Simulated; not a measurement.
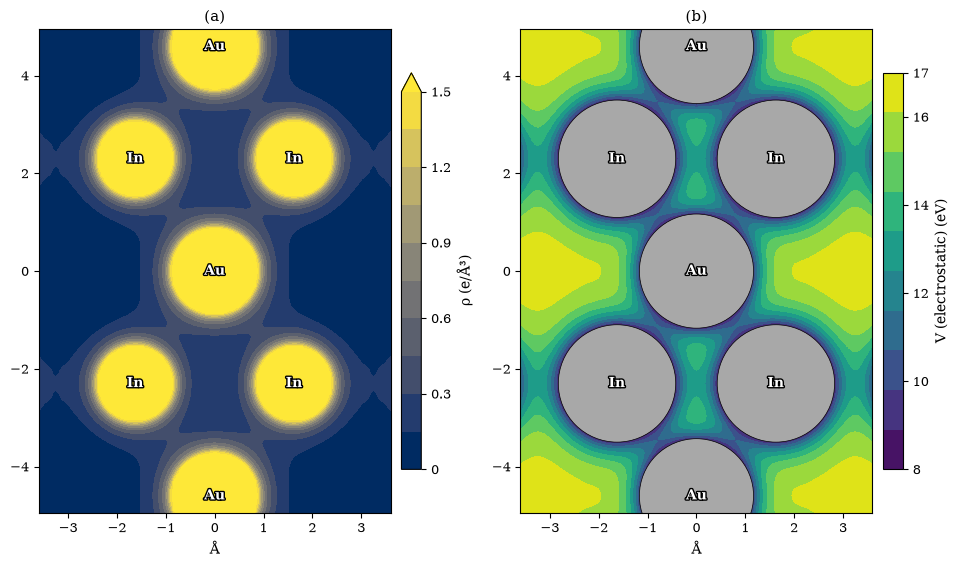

*In2Au. (a) valence pseudo-density; (b) electrostatic potential energy of an electron on the (101) plane of the conventional cell. Grey discs cover the atomic cores in the potential map.*

Space group Fm-3m; computed pressure about 6 GPa in this cell.

The calculation used Kohn-Sham DFT of a periodic cell, PBE, built-in PAW.

Core electrons are frozen (PAW), and the valence fields are smoothed inside the atomic spheres.

Input file:

```
crystal:
  lattice:
    - [0.0, 3.251, 3.251]
    - [3.251, 0.0, 3.251]
    - [3.251, 3.251, 0.0]
  atoms:
    - { symbol: Au, position: [0.0, 0.0, 0.0] }
    - { symbol: In, position: [0.75, 0.75, 0.75] }
    - { symbol: In, position: [0.25, 0.25, 0.25] }
hamiltonian:
  xc: pbe
  pseudopotentials: { kind: paw }
kpoints:
  mp_grid: { grid: [7, 7, 7] }
scf:
  occupations: { method: gaussian, width: 0.022 }
output:
  forces: true
  stress: true
  eigenvalues: true
  write_density: true
  write_potential: true
  elf: true
  volumetric_format: npy
```

Run with:

```sh
dft run input.yaml --threads 2 --pin off --max-ram 5632MiB --backend cpu --events-out ev --progress --plain --runs-dir out
```

Below, planes, directions and counts refer to the conventional cell (a = 6.50 Å, b = 6.50 Å, c = 6.50 Å, α = 90.00°, β = 90.00°, γ = 90.00°).

Q: What does the map show?

A: The plane passes through Au and In nuclei.
In–Au (2.82 Å): ρ at the midpoint is about 0.31 e/Å³.
Between the atoms the lowest density in this plane is 0.01 e/Å³.
Outside the cores the potential energy rises away from the atoms and is highest about 2.8 Å from the nearest atoms; its zero is arbitrary.

Timing: a run of the PBE single point behind this (3 atoms in its input) needed 2.1 s (wall time) on 2 threads of Arm Neoverse V1, with a peak memory of 0.35 GiB. The host was shared, so the time is rough. The program was a development build.
